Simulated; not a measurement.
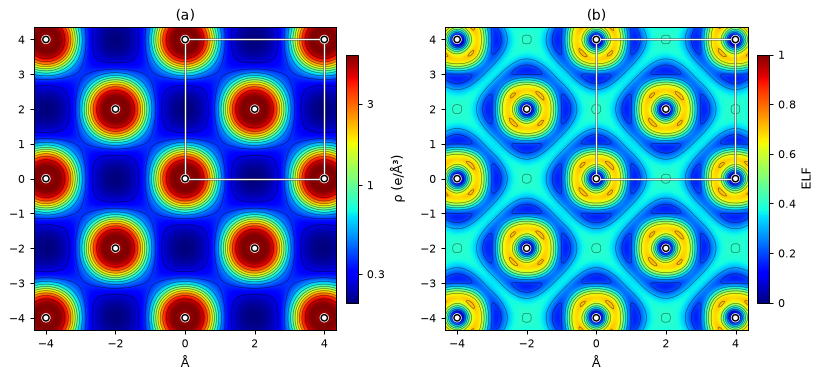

Figure 1: W. (a) valence electron density; (b) ELF on the (010) plane of the conventional cell. Circles mark the nuclei in the plane (W).

Space group Fm-3m; PAW files of the earlier set (soft_1).

Theory: DFT PBEsol, scalar-relativistic, plane waves, PAW.

```yaml
crystal:
  lattice:
    - [3.99825, 0.00000, 0.00000]
    - [0.00000, 3.99825, 0.00000]
    - [0.00000, 0.00000, 3.99825]
  atoms:
    - { symbol: W, position: [0.00000, 0.00000, 0.00000] }
    - { symbol: W, position: [0.50000, 0.50000, 0.00000] }
    - { symbol: W, position: [0.50000, 0.00000, 0.50000] }
    - { symbol: W, position: [0.00000, 0.50000, 0.50000] }
```

> Describe what can be read from this map.

Atoms in the plane: W.
W–W (2.83 Å): ρ at the midpoint is about 0.36 e/Å³; the ELF is about 0.35 at the midpoint.
Between the atoms the lowest density in this plane is 0.2 e/Å³.
The features right at W lie inside the PAW spheres, where the map follows smoothed inner orbitals and isn't to be read closely.

Timing: the PBEsol single point behind this took 4 s of wall time on one thread of Intel Xeon Platinum 8488C (Sapphire Rapids), with a peak memory of 0.4 GiB. The host was shared, so the time is rough. The program was a development build.
